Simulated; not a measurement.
## Molecular dynamics, with input and output: C2H2ClNS (part 1 of 2)

System: C2H2ClNS.
Method: RKS r2SCAN-rvv10/6-31G*.

The geometry comes from this level: PBE0-D4/def2-TZVP. Figures and captions count atoms from 1; the log counts them from 0 in places.

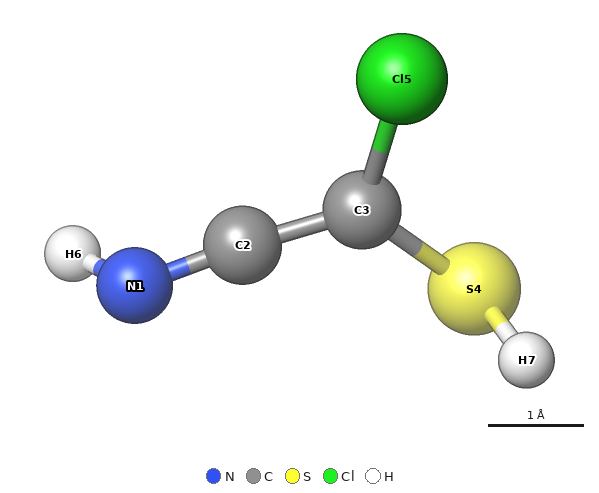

Figure 1. The starting structure (ball-and-stick view, seen at a tilt; atoms are numbered from 1 in the order of the input). Bond lengths as drawn: C–C 1.31 Å, C–Cl 1.74 Å, C–N 1.21 Å, C–S 1.74 Å, H–N 1.02 Å and H–S 1.35 Å.

Input file:
```yaml
crystal:
  periodic: [false, false, false]
  atoms:
    - {symbol: N, position_ang: [-0.447881, -0.511302, 1.831782]}
    - {symbol: C, position_ang: [-0.117505, -0.046791, 0.761460]}
    - {symbol: C, position_ang: [0.320685, 0.347129, -0.412099]}
    - {symbol: S, position_ang: [-0.521237, -0.156179, -1.849530]}
    - {symbol: Cl, position_ang: [1.665767, 1.441415, -0.478553]}
    - {symbol: H, position_ang: [-1.181885, -0.030262, 2.347915]}
    - {symbol: H, position_ang: [0.343254, -1.112110, -2.246676]}
basis:
  gaussian: {orbitals: "6-31G*"}
hamiltonian: {xc: {name: r2SCAN}, dispersion: rvv10}
md: {timestep: 2 fs, n_steps: 30, ensemble: nvt_langevin, temperature: 1000, initial_velocities: maxwell_boltzmann, friction: 0.01, seed: 987}
```

Launch command:
```bash
dft run in.yaml --threads 2 --pin off --events-out ev --progress --plain --max-ram 4352MiB
```

Output:
```
Functional definition: r2SCAN+rVV10
  name "r2SCAN+rVV10"
  cite "Furness, Kaplan, Ning, Perdew & Sun, J. Phys. Chem. Lett. 11, 8208 (2020) doi:10.1021/acs.jpclett.0c02405"
  cite "Furness, Kaplan, Ning, Perdew & Sun, J. Phys. Chem. Lett. 11, 9248 (2020) doi:10.1021/acs.jpclett.0c03077"
  cite "Vydrov & Van Voorhis, J. Chem. Phys. 133, 244103 (2010) doi:10.1063/1.3521275"
  cite "Sabatini, Gorni & de Gironcoli, Phys. Rev. B 87, 041108(R) (2013) doi:10.1103/PhysRevB.87.041108"
  cite "Ning et al., Phys. Rev. B 106, 075422 (2022) doi:10.1103/PhysRevB.106.075422"
  parent "r2scan"
  parameter k0 = 0.174
  parameter k1 = 0.065
  parameter a1 = 4.9479
  exchange = r2scan_x(k0 = k0, k1 = k1, a1 = a1)
  correlation = r2scan_c + rvv10(11.95, 0.0093)
1027 factors; their error is unknown
mean field evaluation 1: about -26941.2928 eV, gradient 4.5e1 eV
mean field evaluation 2: about -26931.0933 eV, gradient 7.5e1 eV
mean field evaluation 4: about -26945.7022 eV, gradient 6.9e0 eV
mean field evaluation 8: about -26945.8174 eV, gradient 2.4e-1 eV
mean field evaluation 16: about -26945.7574 eV, gradient 3.2e-4 eV
mean field -26945.75743871 eV, -990.2383213821 hartree, gradient 2.4e-5 eV, S^2 0.000000; 0 other end points of the search recorded, 0 dependent functions left out
the calculation of the forces begins
reference -26945.75744595 eV, -990.2383216482 hartree; 27, 27 occupied and 60, 60 virtual orbitals, 1027 factors
md step     0: t =     0.00 fs  T =   857.1 K  F+E_penalty+E_count = -26945.75743871 eV  E_kin = 0.775560 eV  (31 SCF iters)
these checks for a lower state are left out or cut short: starts, cluster_reference, orbital_swaps, neighbouring_geometries, increment
1027 factors; their error is unknown
mean field -26945.70550251 eV, -990.2364127622 hartree, gradient 1.3e-5 eV, S^2 0.000000; 0 other end points of the search recorded, 0 dependent functions left out
the calculation of the forces begins
reference -26945.70550979 eV, -990.2364130298 hartree; 27, 27 occupied and 60, 60 virtual orbitals, 1027 factors
md step     1: t =     2.00 fs  T =   810.0 K  F+E_penalty+E_count = -26945.70550251 eV  E_kin = 0.732876 eV  (32 SCF iters)
[... from here on the SCF iterations and repeated set-up lines of each step are left out, up to the last step ...]
md step     2: t =     4.00 fs  T =   691.0 K  F+E_penalty+E_count = -26945.62633472 eV  E_kin = 0.625215 eV  (31 SCF iters)
md step     3: t =     6.00 fs  T =   615.1 K  F+E_penalty+E_count = -26945.52354906 eV  E_kin = 0.556582 eV  (31 SCF iters)
md step     4: t =     8.00 fs  T =   601.9 K  F+E_penalty+E_count = -26945.46597061 eV  E_kin = 0.544633 eV  (32 SCF iters)
md step     5: t =    10.00 fs  T =   476.9 K  F+E_penalty+E_count = -26945.37278079 eV  E_kin = 0.431499 eV  (33 SCF iters)
md step     6: t =    12.00 fs  T =   430.9 K  F+E_penalty+E_count = -26945.32326431 eV  E_kin = 0.389879 eV  (33 SCF iters)
md step     7: t =    14.00 fs  T =   431.4 K  F+E_penalty+E_count = -26945.33612430 eV  E_kin = 0.390323 eV  (34 SCF iters)
md step     8: t =    16.00 fs  T =   442.9 K  F+E_penalty+E_count = -26945.30723952 eV  E_kin = 0.400749 eV  (33 SCF iters)
md step     9: t =    18.00 fs  T =   420.7 K  F+E_penalty+E_count = -26945.30838885 eV  E_kin = 0.380680 eV  (32 SCF iters)
md step    10: t =    20.00 fs  T =   459.9 K  F+E_penalty+E_count = -26945.32283937 eV  E_kin = 0.416103 eV  (31 SCF iters)
md step    11: t =    22.00 fs  T =   486.3 K  F+E_penalty+E_count = -26945.39036699 eV  E_kin = 0.440021 eV  (33 SCF iters)
md step    12: t =    24.00 fs  T =   578.2 K  F+E_penalty+E_count = -26945.32611297 eV  E_kin = 0.523147 eV  (32 SCF iters)
md step    13: t =    26.00 fs  T =   559.9 K  F+E_penalty+E_count = -26945.28368997 eV  E_kin = 0.506565 eV  (33 SCF iters)
md step    14: t =    28.00 fs  T =   476.1 K  F+E_penalty+E_count = -26945.24785512 eV  E_kin = 0.430758 eV  (33 SCF iters)
md step    15: t =    30.00 fs  T =   364.9 K  F+E_penalty+E_count = -26945.12172635 eV  E_kin = 0.330149 eV  (33 SCF iters)
md step    16: t =    32.00 fs  T =   338.5 K  F+E_penalty+E_count = -26945.06103969 eV  E_kin = 0.306294 eV  (33 SCF iters)
md step    17: t =    34.00 fs  T =   318.7 K  F+E_penalty+E_count = -26944.94740709 eV  E_kin = 0.288335 eV  (34 SCF iters)
md step    18: t =    36.00 fs  T =   434.3 K  F+E_penalty+E_count = -26945.03960716 eV  E_kin = 0.393008 eV  (33 SCF iters)
md step    19: t =    38.00 fs  T =   552.4 K  F+E_penalty+E_count = -26945.08049757 eV  E_kin = 0.499811 eV  (53 SCF iters)
md step    20: t =    40.00 fs  T =   579.8 K  F+E_penalty+E_count = -26945.17325469 eV  E_kin = 0.524573 eV  (31 SCF iters)
md step    21: t =    42.00 fs  T =   611.2 K  F+E_penalty+E_count = -26945.20822086 eV  E_kin = 0.553023 eV  (33 SCF iters)
md step    22: t =    44.00 fs  T =   641.0 K  F+E_penalty+E_count = -26945.21867168 eV  E_kin = 0.579949 eV  (31 SCF iters)
md step    23: t =    46.00 fs  T =   769.1 K  F+E_penalty+E_count = -26945.35955493 eV  E_kin = 0.695889 eV  (33 SCF iters)
md step    24: t =    48.00 fs  T =   652.1 K  F+E_penalty+E_count = -26945.24758083 eV  E_kin = 0.590066 eV  (31 SCF iters)
md step    25: t =    50.00 fs  T =   600.0 K  F+E_penalty+E_count = -26945.18617572 eV  E_kin = 0.542875 eV  (32 SCF iters)
md step    26: t =    52.00 fs  T =   474.1 K  F+E_penalty+E_count = -26945.04533461 eV  E_kin = 0.428973 eV  (33 SCF iters)
md step    27: t =    54.00 fs  T =   461.8 K  F+E_penalty+E_count = -26944.96285978 eV  E_kin = 0.417805 eV  (33 SCF iters)
md step    28: t =    56.00 fs  T =   659.6 K  F+E_penalty+E_count = -26945.09613961 eV  E_kin = 0.596801 eV  (32 SCF iters)
md step    29: t =    58.00 fs  T =   898.5 K  F+E_penalty+E_count = -26945.20677169 eV  E_kin = 0.812965 eV  (32 SCF iters)
these checks for a lower state are left out or cut short: starts, cluster_reference, orbital_swaps, neighbouring_geometries, increment
1027 factors; their error is unknown
mean field -26945.53425209 eV, -990.2301194252 hartree, gradient 1.1e-5 eV, S^2 0.000000; 0 other end points of the search recorded, 0 dependent functions left out
the calculation of the forces begins
reference -26945.53425937 eV, -990.2301196926 hartree; 27, 27 occupied and 60, 60 virtual orbitals, 1027 factors
1027 factors; their error is unknown
mean field evaluation 256: about -26945.5926 eV, gradient 1.6e-4 eV
mean field -26945.53425209 eV, -990.2301194252 hartree, gradient 2.5e-5 eV, S^2 0.000000; 1 other end points of the search recorded, 0 dependent functions left out
the calculation of the forces begins
reference -26945.53425937 eV, -990.2301196926 hartree; 27, 27 occupied and 60, 60 virtual orbitals, 1027 factors
md step    30: t =    60.00 fs  T =  1093.2 K  F+E_penalty+E_count = -26945.53425209 eV  E_kin = 0.989190 eV  (52 SCF iters)
```

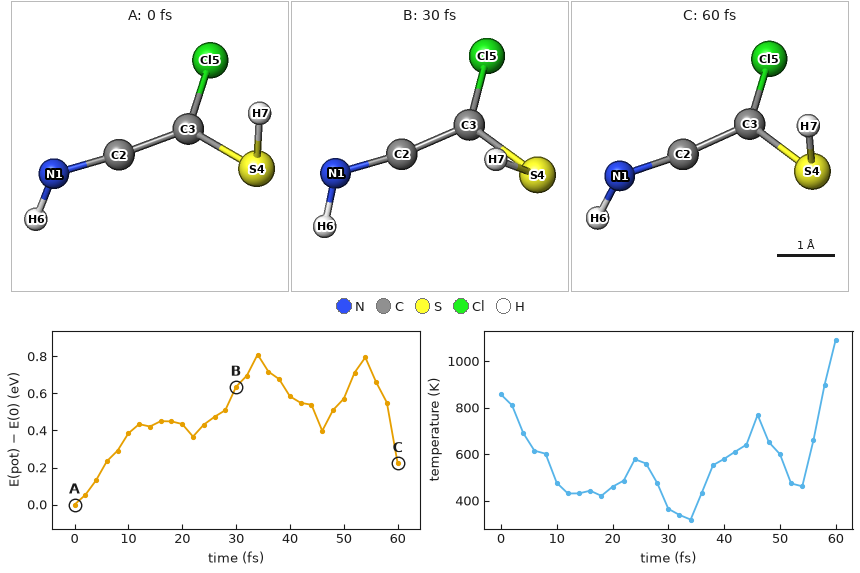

Figure 2. Frames of the molecular dynamics (ball-and-stick, seen at a tilt) above the curves, on which the letters mark them. The trajectory kept here has 31 frames over 60 fs. The temperature starts at 857 K, ranges from 319 to 1093 K and averages 591 K over the second half. The potential energy ends 0.223 eV above its first value. After an unweighted best fit of the last frame on the first, the root-mean-square displacement is 0.15 Å, and H7 has moved furthest (0.25 Å).

```
Total energy: -26945.53425937 eV, -990.2301196926 hartree
Atom 0 at    -0.618527    -0.762285     1.629482 Å, force    -0.112135     0.810889     0.781319 eV/Å
Atom 1 at    -0.217643    -0.052382     0.706562 Å, force    -0.709370    -1.535430     1.377217 eV/Å
Atom 2 at     0.310464     0.375860    -0.400327 Å, force    -0.946422    -0.397618    -1.049308 eV/Å
Atom 3 at    -0.631029    -0.114827    -1.816858 Å, force     0.349704     0.092925    -0.515953 eV/Å
Atom 4 at     1.565486     1.494327    -0.310833 Å, force     1.384917     1.050396    -0.451938 eV/Å
Atom 5 at    -1.307079    -0.306647     2.259061 Å, force     0.112678    -0.407157    -0.404630 eV/Å
Atom 6 at     0.081594    -1.220496    -2.217641 Å, force    -0.079371     0.385995     0.263294 eV/Å
Dipole moment:    -0.193872    -0.037225     0.146358 e Å
```

Trajectory as extended XYZ (Å, eV, eV/Å), 31 frames, from step=0 to step=30:
```
7
Properties=species:S:1:pos:R:3:forces:R:3 step=0 time_fs=0.0 energy=-26945.75744 temperature=857.1
N    -0.4479   -0.5113    1.8318   -0.1358  -0.5630   0.9183
C    -0.1175   -0.0468    0.7615    0.0366   0.2687  -0.3810
C     0.3207    0.3471   -0.4121   -0.0125  -0.0360  -0.2626
S    -0.5212   -0.1562   -1.8495   -0.2690   0.0324  -0.2472
Cl    1.6658    1.4414   -0.4786    0.4357   0.3524  -0.0494
H    -1.1819   -0.0303    2.3479   -0.1684   0.0972   0.1183
H     0.3433   -1.1121   -2.2467    0.1135  -0.1516  -0.0964
7
Properties=species:S:1:pos:R:3:forces:R:3 step=1 time_fs=2.0 energy=-26945.70550 temperature=810.0
N    -0.4656   -0.5199    1.8132    0.4489  -1.1431   1.2097
C    -0.0989   -0.0474    0.7688    0.2237   0.6716  -1.6966
C     0.3305    0.3443   -0.4231   -0.3395  -0.1657   0.4505
S    -0.5302   -0.1575   -1.8563   -0.1536   0.1953  -0.0581
Cl    1.6698    1.4472   -0.4663    0.4983   0.2795  -0.1542
H    -1.0777    0.0024    2.4070   -0.8000   0.4276   0.4453
H     0.2836   -1.1795   -2.1709    0.1223  -0.2651  -0.1966
7
Properties=species:S:1:pos:R:3:forces:R:3 step=2 time_fs=4.0 energy=-26945.62634 temperature=691.0
N    -0.4845   -0.5286    1.8001   -0.2791  -0.2874   2.5508
C    -0.0794   -0.0465    0.7763    0.1210   0.8388  -2.3024
C     0.3397    0.3408   -0.4322   -0.5625  -0.2353   0.9081
S    -0.5391   -0.1582   -1.8648    0.2737  -0.0536   0.0907
Cl    1.6726    1.4531   -0.4540    0.5559   0.2162  -0.2620
H    -1.0130    0.0535    2.4856    0.0539  -0.5218  -0.8099
H     0.2291   -1.2539   -2.1053   -0.1628   0.0430  -0.1752
7
Properties=species:S:1:pos:R:3:forces:R:3 step=3 time_fs=6.0 energy=-26945.52355 temperature=615.1
N    -0.5055   -0.5378    1.7949    0.1848   0.5055   2.0525
C    -0.0645   -0.0425    0.7764   -0.4396   0.3748  -1.5359
C     0.3459    0.3398   -0.4399   -0.6468  -0.2476   0.9889
S    -0.5496   -0.1584   -1.8742    0.7100  -0.4585   0.2401
Cl    1.6737    1.4611   -0.4413    0.5818   0.1515  -0.3667
H    -0.9472    0.0938    2.5234    0.0748  -0.8751  -1.2610
H     0.1689   -1.3287   -2.0559   -0.4650   0.5494  -0.1178
7
Properties=species:S:1:pos:R:3:forces:R:3 step=4 time_fs=8.0 energy=-26945.46597 temperature=601.9
N    -0.5267   -0.5478    1.7953    1.3714   0.8296   0.0930
C    -0.0534   -0.0378    0.7694   -1.3872  -0.5308   0.2923
C     0.3446    0.3406   -0.4414   -0.4423  -0.0812   0.4408
S    -0.5612   -0.1589   -1.8847    0.8189  -0.4482   0.4747
Cl    1.6748    1.4727   -0.4292    0.4802   0.0076  -0.4450
H    -0.8907    0.1073    2.5166   -0.3970  -0.4610  -0.7503
H     0.0879   -1.3808   -2.0113   -0.4441   0.6841  -0.1054
7
Properties=species:S:1:pos:R:3:forces:R:3 step=5 time_fs=10.0 energy=-26945.37278 temperature=476.9
N    -0.5424   -0.5552    1.7983    2.5977   0.3564  -2.2327
C    -0.0471   -0.0328    0.7621   -2.2031  -1.3570   1.9889
C     0.3405    0.3433   -0.4379   -0.1518   0.1117  -0.4107
S    -0.5725   -0.1605   -1.8971    0.7228  -0.0256   0.7378
Cl    1.6777    1.4859   -0.4192    0.2985  -0.1780  -0.4949
H    -0.8557    0.0989    2.4871   -1.0623   0.6260   0.4726
H    -0.0080   -1.4108   -1.9840   -0.2018   0.4664  -0.0610
7
Properties=species:S:1:pos:R:3:forces:R:3 step=6 time_fs=12.0 energy=-26945.32326 temperature=430.9
N    -0.5485   -0.5591    1.7952    2.7214   0.2918  -2.4712
C    -0.0504   -0.0299    0.7604   -2.2597  -1.4794   2.1664
C     0.3389    0.3472   -0.4350   -0.0619   0.1334  -0.8258
S    -0.5833   -0.1643   -1.9103    0.6264   0.5687   0.9803
Cl    1.6845    1.4990   -0.4106    0.0685  -0.3849  -0.5204
H    -0.8490    0.0990    2.4792   -1.1623   0.7743   0.6627
H    -0.0980   -1.4286   -1.9728    0.0676   0.0960   0.0080
7
Properties=species:S:1:pos:R:3:forces:R:3 step=7 time_fs=14.0 energy=-26945.33612 temperature=431.4
N    -0.5488   -0.5600    1.7842    1.5536   1.1435  -0.0463
C    -0.0594   -0.0345    0.7647   -1.6366  -0.8155   0.8309
C     0.3375    0.3500   -0.4332   -0.1282   0.0207  -0.7174
S    -0.5938   -0.1695   -1.9234    0.5780   1.1786   1.1902
Cl    1.6926    1.5111   -0.4029   -0.1935  -0.6072  -0.5283
H    -0.8773    0.1233    2.5035   -0.4627  -0.5893  -0.7918
H    -0.1803   -1.4412   -1.9602    0.2895  -0.3308   0.0626
7
Properties=species:S:1:pos:R:3:forces:R:3 step=8 time_fs=16.0 energy=-26945.30724 temperature=442.9
N    -0.5465   -0.5570    1.7749    0.4652   0.8206   1.8893
C    -0.0711   -0.0430    0.7731   -0.5478   0.3103  -1.5670
C     0.3366    0.3553   -0.4365   -0.3879  -0.2858   0.0003
S    -0.6046   -0.1747   -1.9342    0.7025   1.2527   1.3225
Cl    1.6997    1.5234   -0.3970   -0.4341  -0.7907  -0.5367
H    -0.9237    0.1251    2.5005   -0.1188  -1.0347  -1.2169
H    -0.2533   -1.4678   -1.9457    0.3209  -0.2725   0.1085
```

Cost: the run behind this (7 atoms in its input) took 2.7 min of wall time on 2 threads of Arm Neoverse V1. The host was shared, and the program was a development build.
